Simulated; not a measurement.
# InAs: a As vacancy, part 2 of 2

What does a As vacancy do to the electrons of InAs (F-43m host)? The defect is relaxed in a supercell and its densities are compared with the perfect crystal's.

DFT PBE, scalar-relativistic, plane waves, PAW. The steps go on from the part before.

## 5. Energy-resolved densities of the defect cell

The COD entry's cell or inner coordinates are ideal or old and differ from later refinements, so a difference from it is no clean test against experiment.

input.yaml

```yaml
crystal:
  lattice:
    - [0.0, 9.054, 9.054]
    - [9.054, 0.0, 9.054]
    - [9.054, 9.054, 0.0]
  atoms:
    - { symbol: In, position: [0.0042067649, 0.0038426778, 0.0040154741] }
    - { symbol: In, position: [0.0046996159, 0.0049376149, 0.3192359754] }
    - { symbol: In, position: [-0.0014186344, -0.0014190987, 0.6680471089] }
    - { symbol: In, position: [0.0041115476, 0.3205055938, 0.0045840924] }
    - { symbol: In, position: [-0.0003553804, 0.3337356535, 0.3339314987] }
    - { symbol: In, position: [-0.0005485665, 0.3338290877, 0.6663890013] }
    - { symbol: In, position: [-0.0014166228, 0.6678979822, -0.001451887] }
    - { symbol: In, position: [-0.0004562038, 0.6662590274, 0.3337986675] }
    - { symbol: In, position: [-0.001400764, 0.6682547386, 0.6677449169] }
    - { symbol: In, position: [0.3201285763, 0.0041751759, 0.0045518784] }
    - { symbol: In, position: [0.3337306313, -0.0003749107, 0.3337931749] }
    - { symbol: In, position: [0.3338426824, -0.0004995115, 0.6662407031] }
    - { symbol: In, position: [0.3338483704, 0.3335925555, -0.0004555118] }
    - { symbol: In, position: [0.3333282204, 0.3332670951, 0.3334337255] }
    - { symbol: In, position: [0.3335383599, 0.3336859755, 0.6664935705] }
    - { symbol: In, position: [0.3339004695, 0.6659488428, -0.0004524176] }
    - { symbol: In, position: [0.3336348262, 0.6661935806, 0.3337624657] }
    - { symbol: In, position: [0.3352563728, 0.6660001069, 0.6659350314] }
    - { symbol: In, position: [0.6680810052, -0.0014440681, -0.001387838] }
    - { symbol: In, position: [0.666305737, -0.0004759639, 0.333852374] }
    - { symbol: In, position: [0.6680022012, -0.0013880581, 0.6680433656] }
    - { symbol: In, position: [0.666263672, 0.3337179734, -0.0005292171] }
    - { symbol: In, position: [0.666016393, 0.333689772, 0.333880882] }
    - { symbol: In, position: [0.6660070153, 0.3352546513, 0.6658381294] }
    - { symbol: In, position: [0.6680662786, 0.6680372894, -0.0014641272] }
    - { symbol: In, position: [0.6659182403, 0.6659933316, 0.3352790736] }
    - { symbol: In, position: [0.6659792893, 0.6659851577, 0.6659676185] }
    - { symbol: As, position: [0.082994844, 0.0830106115, 0.4144202028] }
    - { symbol: As, position: [0.0831353871, 0.083111036, 0.7526877187] }
    - { symbol: As, position: [0.0831165662, 0.414292274, 0.083202151] }
    - { symbol: As, position: [0.0834220597, 0.416675789, 0.4168067567] }
    - { symbol: As, position: [0.0827842338, 0.4144527275, 0.7531705132] }
    - { symbol: As, position: [0.083142556, 0.7525083986, 0.0830409079] }
    - { symbol: As, position: [0.0829128109, 0.7533286014, 0.4140726934] }
    - { symbol: As, position: [0.0847906963, 0.7494774911, 0.7494223564] }
    - { symbol: As, position: [0.4144332318, 0.0828295632, 0.0830425873] }
    - { symbol: As, position: [0.4167214095, 0.0833684294, 0.4166638452] }
    - { symbol: As, position: [0.4142311187, 0.0829735117, 0.7530791203] }
    - { symbol: As, position: [0.4166925543, 0.4163716249, 0.0835102043] }
    - { symbol: As, position: [0.4164210791, 0.4165947852, 0.4168934083] }
    - { symbol: As, position: [0.4166108806, 0.4166028411, 0.7500160942] }
    - { symbol: As, position: [0.4143934609, 0.7526888474, 0.0830350341] }
    - { symbol: As, position: [0.4165296984, 0.7500824124, 0.4165432417] }
    - { symbol: As, position: [0.4165794267, 0.749981952, 0.7500370036] }
    - { symbol: As, position: [0.7528596056, 0.0829622617, 0.0831072262] }
    - { symbol: As, position: [0.7531073007, 0.0829694376, 0.4143316538] }
    - { symbol: As, position: [0.7494683605, 0.0847895493, 0.7495069242] }
    - { symbol: As, position: [0.7526716732, 0.4143436452, 0.0831509803] }
    - { symbol: As, position: [0.7500913042, 0.4165930484, 0.4164544324] }
    - { symbol: As, position: [0.7499635481, 0.4165853329, 0.749962959] }
    - { symbol: As, position: [0.7494806538, 0.7494535995, 0.0848077964] }
    - { symbol: As, position: [0.7500163485, 0.7500047231, 0.4165718193] }
    - { symbol: As, position: [0.7494855539, 0.7495067762, 0.7493967531] }
magnetization:
  spin_polarized: true
basis:
  ecutwfc: 420
  fft_grid_basis: typed
kpoints:
  mp_grid: { grid: [1, 1, 1] }
hamiltonian:
  xc: pbe
  pseudopotentials: { kind: paw }
scf:
  occupations: { method: gaussian, width: 0.05 }
  n_extra_bands: 19
output:
  forces: true
  stress: false
  eigenvalues: true
  bader: false
  write_density: false
  volumetric_format: npy
  populations: true
  band_densities:
    - { e_range: [-0.25, 0.25] }
    - { e_range: [-1.2, 0.0] }
    - { e_range: [0.0, 1.2] }
    - { e_range: [-0.03, 0.03] }
    - { e_range: [-0.25, -0.19] }
    - { e_range: [0.75, 1.02] }
    - { e_range: [-0.99, -0.83] }
  dos:
    e_range: [-30, 8]
    de: 0.02
    method: { smearing: { sigma: 0.03, scheme: gaussian } }
    projected: { site_lists: { As: [As], In: [In] } }
checkpoint:
  read: start.run
  write: ck
  compress: false
  write_wavefunctions: false
  write_every: 100000
```

Launch:

```bash
> dft run input.yaml --threads 8 --pin off --max-ram 16384MiB --backend cpu --events-out ev --progress --plain --runs-dir out
```

The log of the run, cut to the lines that bear on the results:

```text
Warning: checkpoint.read: spin seed differs: saved 0097be51708b…, current bb842403ecc0…; the loaded state replaces the seed-built initial guess (but the starting_ns of a DFT+U solve that opens without the state's occupation matrices), so the run may converge into the producing seed's [...]
Warning: RAYON_NUM_THREADS=8 ignored (pool sized by the plan → 8); use --threads N
scf.n_extra_bands = 19 over 371 filled bands (N_el = 741.0): the run solves 390 bands
[...]
Pseudopotentials: kind: paw
Pseudopotential: In, paw, valence charge 13, recommended cutoff 420 eV (normal), In.paw
Pseudopotential: As, paw, valence charge 15, recommended cutoff 420 eV (normal), As.paw
Functional definition: PBE
[...]
Crystal: 53 atoms, lattice volume = 1484.402 Å³
Basis set: ecut = 420 eV, 29003 PW (Γ), exchange–correlation on 180×180×180 points (8 copies of the dense FFT grid, shifted against one another)
Bands: 390, of which v1, the nominal top of the filled ones, is band 371 counted from 1 (370 counted from 0)
Symmetry: 1 space group operations
[...]
    40     As     15.3243     0.0000
    41     As     15.2895     0.0000
    42     As     15.3243     0.0000
    43     As     15.3243     0.0000
    44     As     15.2896     0.0000
    45     As     15.2894     0.0000
    46     As     15.3199     0.0000
    47     As     15.2895     0.0000
    48     As     15.3243     0.0000
    49     As     15.3243     0.0000
    50     As     15.3199     0.0000
    51     As     15.3243     0.0000
    52     As     15.3199     0.0000
  spilling = 0.001280 (of n_electrons = 741.000000)
--- Band densities, each state counted as filled ---
  window                                       electrons  max residual (eV)  cut levels
  e_range: [-0.25, 0.25]             4.000000 + 4.000000             1.8e-6           0
  e_range: [-1.2, 0]               17.000000 + 17.000000             1.8e-6           0
  e_range: [0, 1.2]                  7.000000 + 7.000000             2.1e-6           0
  e_range: [-0.03, 0.03]             1.000000 + 1.000000             1.0e-6           0
  e_range: [-0.25, -0.19]            3.000000 + 3.000000             1.8e-6           0
  e_range: [0.75, 1.02]              7.000000 + 7.000000             2.1e-6           0
  e_range: [-0.99, -0.83]          13.000000 + 13.000000             1.8e-6           0
```

Wall time 35 s (8 threads of Arm Neoverse V2, shared host); peak memory 5.2 GiB.

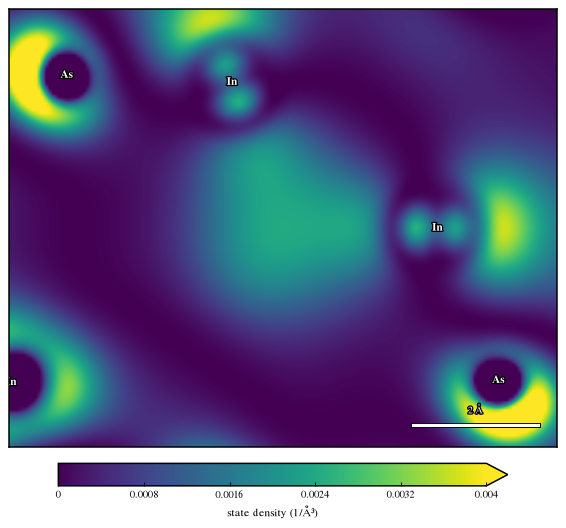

Density of the Kohn–Sham states between −0.03 and +0.03 eV from the Fermi level, scaled to one electron: a map on a plane through the defect site (centre) and two of its neighbours.

Describe this state.

The state is spread through the supercell, as for a shallow or band-like state: about 10 % lies on the atoms within 3.2 Å of the site, which are 10 % of all atoms. Its character is In 5s (50 %), As 4s (30 %) and In 5p (15 %). The window holds 2 spin-orbitals, partly filled. The perfect supercell's gap is 0.0 eV at this level.

## 6. Charge state +2 at the neutral geometry

A uniform background compensates the charge; no finite-size correction is applied.

input.yaml, as its differences from that of step 5:

```diff
@@ -6,6 +6,6 @@
   atoms:
-    - { symbol: In, position: [0.0042067649, 0.0038426778, 0.0040154741] }
-    - { symbol: In, position: [0.0046996159, 0.0049376149, 0.3192359754] }
+    - { symbol: In, position: [0.0042067649, 0.0038426778, 0.0040154741], spin: 0.2 }
+    - { symbol: In, position: [0.0046996159, 0.0049376149, 0.3192359754], spin: 0.2 }
     - { symbol: In, position: [-0.0014186344, -0.0014190987, 0.6680471089] }
-    - { symbol: In, position: [0.0041115476, 0.3205055938, 0.0045840924] }
+    - { symbol: In, position: [0.0041115476, 0.3205055938, 0.0045840924], spin: 0.2 }
     - { symbol: In, position: [-0.0003553804, 0.3337356535, 0.3339314987] }
@@ -15,3 +15,3 @@
     - { symbol: In, position: [-0.001400764, 0.6682547386, 0.6677449169] }
-    - { symbol: In, position: [0.3201285763, 0.0041751759, 0.0045518784] }
+    - { symbol: In, position: [0.3201285763, 0.0041751759, 0.0045518784], spin: 0.2 }
     - { symbol: In, position: [0.3337306313, -0.0003749107, 0.3337931749] }
@@ -61,2 +61,3 @@
   spin_polarized: true
+total_charge: 2
 basis:
@@ -71,3 +72,2 @@
   occupations: { method: gaussian, width: 0.05 }
-  n_extra_bands: 19
 output:
@@ -76,24 +76,5 @@
   eigenvalues: true
-  bader: false
-  write_density: false
+  bader: true
+  write_density: true
   volumetric_format: npy
   populations: true
-  band_densities:
-    - { e_range: [-0.25, 0.25] }
-    - { e_range: [-1.2, 0.0] }
-    - { e_range: [0.0, 1.2] }
-    - { e_range: [-0.03, 0.03] }
-    - { e_range: [-0.25, -0.19] }
-    - { e_range: [0.75, 1.02] }
-    - { e_range: [-0.99, -0.83] }
-  dos:
-    e_range: [-30, 8]
-    de: 0.02
-    method: { smearing: { sigma: 0.03, scheme: gaussian } }
-    projected: { site_lists: { As: [As], In: [In] } }
-checkpoint:
-  read: start.run
-  write: ck
-  compress: false
-  write_wavefunctions: false
-  write_every: 100000
```

Launch:

```bash
> dft run input.yaml --threads 8 --pin off --max-ram 16384MiB --backend cpu --events-out ev --progress --plain --runs-dir out
```

The log of the run, cut to the lines that bear on the results:

```text
Warning: RAYON_NUM_THREADS=8 ignored (pool sized by the plan → 8); use --threads N
[...]
Pseudopotentials: kind: paw
Pseudopotential: In, paw, valence charge 13, recommended cutoff 420 eV (normal), In.paw
Pseudopotential: As, paw, valence charge 15, recommended cutoff 420 eV (normal), As.paw
Functional definition: PBE
[...]
Crystal: 53 atoms, lattice volume = 1484.402 Å³
Basis set: ecut = 420 eV, 29003 PW (Γ), exchange–correlation on 180×180×180 points (8 copies of the dense FFT grid, shifted against one another)
Bands: 444, of which v1, the nominal top of the filled ones, is band 370 counted from 1 (369 counted from 0)
Symmetry: 1 space group operations
Space group: P1 (ITA 1), of the structure as read, at distance tolerance 1.1e-4 Å
Magnetic group: BNS 1.1 (UNI 1), of the structure as read, at distance tolerance 1.1e-4 Å
k-points: 1
[...]
Starting moments: Σ|m| = 0.8 μB on 4 of 53 sites
[...]
WARN: the starting moments were not kept: the SCF closed with an absolute magnetisation of 3.2e-3 μB, where they sum to 0.8 μB in size (4 sites). That is at most 0.1 of that sum. Measured as dr2_m measures the in/out step, that magnetisation stands 5.9e-8 eV from none, at or under the [...]
    27     As     -0.7501     0.0023     0.0001
    28     As     -0.7504     0.0023     0.0001
    29     As     -0.7505     0.0023     0.0001
    30     As     -0.7764     0.0026     0.0002
    31     As     -0.7503     0.0023     0.0001
    32     As     -0.7507     0.0023     0.0001
    33     As     -0.7500     0.0023     0.0001
    34     As     -0.7767     0.0026     0.0002
    35     As     -0.7505     0.0023     0.0001
    36     As     -0.7763     0.0026     0.0002
    37     As     -0.7501     0.0023     0.0001
    38     As     -0.7765     0.0026     0.0002
    39     As     -0.7763     0.0026     0.0002
    40     As     -0.7774     0.0026     0.0002
    41     As     -0.7503     0.0023     0.0001
    42     As     -0.7774     0.0026     0.0002
    43     As     -0.7775     0.0026     0.0002
    44     As     -0.7506     0.0023     0.0001
    45     As     -0.7500     0.0023     0.0001
    46     As     -0.7766     0.0026     0.0002
    47     As     -0.7503     0.0023     0.0001
    48     As     -0.7774     0.0026     0.0002
    49     As     -0.7775     0.0026     0.0002
    50     As     -0.7767     0.0026     0.0002
    51     As     -0.7774     0.0026     0.0002
    52     As     -0.7766     0.0026     0.0002
  estimated error of the sums over rays = 2.9e-4 e
```

It took 100 s on 8 threads of Arm Neoverse V2, shared host; peak memory 3.7 GiB.

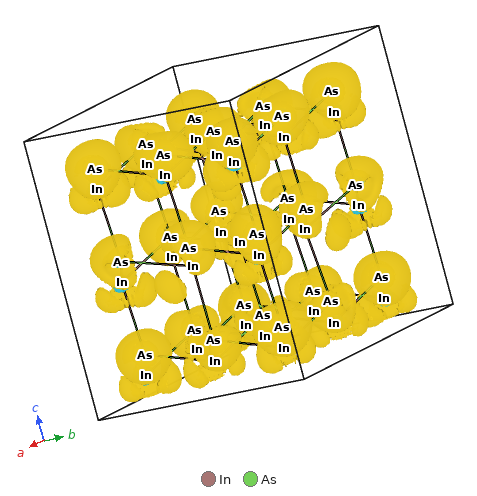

Change of density from the neutral defect, for each electron removed, positive where the hole sits: yellow surfaces at +0.0015 and cyan ones at −0.0015 1/Å³, in the supercell (defect at the centre) seen slightly off an axis.

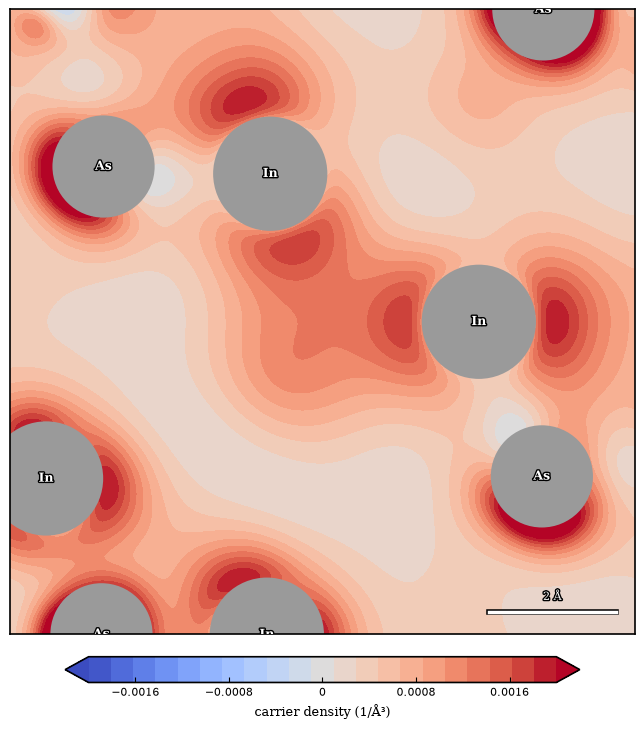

Also shown: a map on a plane through the defect site (centre) and two of its neighbours, with grey discs over the atomic cores.

Where does the charge come from or go?

The hole is spread through the supercell, as for a shallow or band-like state: about 10 % lies on the atoms within 3.2 Å of the site, which are 10 % of all atoms. Neither charge state has a moment in this calculation.

## 7. Outcome

This closing draws on all 2 parts.

| quantity | value |
| --- | --- |
| gap of the perfect supercell on its mesh | none (metal) |
| neutral defect | moment 0.00 μB, largest force 0.01 eV/Å |
| charge +2 | moment 0.00 μB, largest force 0.09 eV/Å |

**Reading.** The state is spread through the supercell, as for a shallow or band-like state: about 10 % lies on the atoms within 3.2 Å of the site, which are 10 % of all atoms. Its character is In 5s (50 %), As 4s (30 %) and In 5p (15 %). The hole is spread through the supercell, as for a shallow or band-like state: about 10 % lies on the atoms within 3.2 Å of the site, which are 10 % of all atoms. Neither charge state has a moment in this calculation. In a cell this small the defect feels its images, so levels broaden into bands. InAs is measured to have a gap, so the metal found with PBE is a failure of that level.
